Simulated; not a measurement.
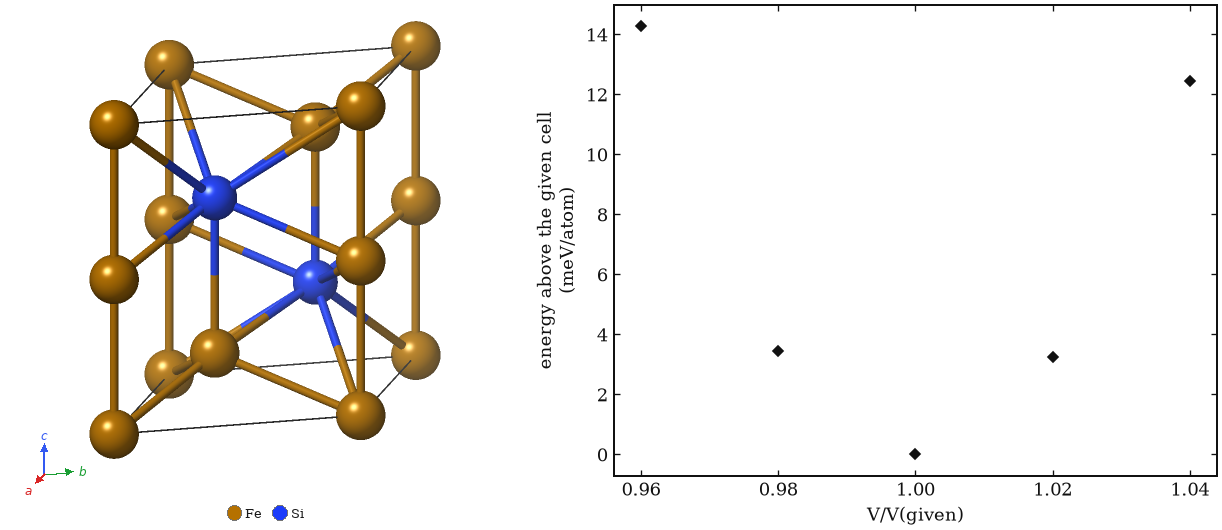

The figure shows the energy above the given cell against V/V(given) for Fe₂Si, space group P-3m1 (No. 164). The conventional cell is drawn beside the plot.

Structure:
```
Fe Si
1.0
     3.88407    0.00000    0.00000
    -1.94203    3.36370    0.00000
     0.00000    0.00000    4.77763
Fe Si
4 2
Direct
  0.00000 0.00000 0.00000
  0.00000 0.00000 0.50000
  0.33333 0.66667 0.82280
  0.66667 0.33333 0.17720
  0.33333 0.66667 0.32132
  0.66667 0.33333 0.67868
```

Computed with an electronic-structure code: plane-wave density functional theory, PAW datasets, Gaussian smearing 0.05 eV: equation of state, the given zero-pressure cell scaled in volume with shape and atoms relaxed. Level: revPBE with D4, collinear spin. The state reached is ferromagnetic.

| setting | value |
| --- | --- |
| exact exchange fraction | 0 |
| fraction rule | fixed |
| exchange screening | 0 1/Å |
| wave cutoff | 420 eV |
| k mesh | 6×6×6 |

V(given) is 10.40 Å³/atom.

From this curve and the settings, what does the calculation give for the pressure at the same points?

The pressure falls from 11.48 GPa at V/V(given) 0.96 to −9.20 GPa at 1.04, and changes sign near 1.00.

```csv
V/V(given),pressure (GPa)
0.96,11.48
0.98,5.41
1.00,-0.01
1.02,-4.86
1.04,-9.20
```

Run times: 5 of the runs behind this (inputs of 6 atoms) took 16 to 22 s of wall time each (median 21 s), on 4 threads of Arm Neoverse V1. Launch command: `dft run input.yaml --threads 4 --pin off --max-ram 8192MiB --backend cpu --events-out ev --progress --plain --runs-dir out`. The hosts were shared, and the program was a development build.
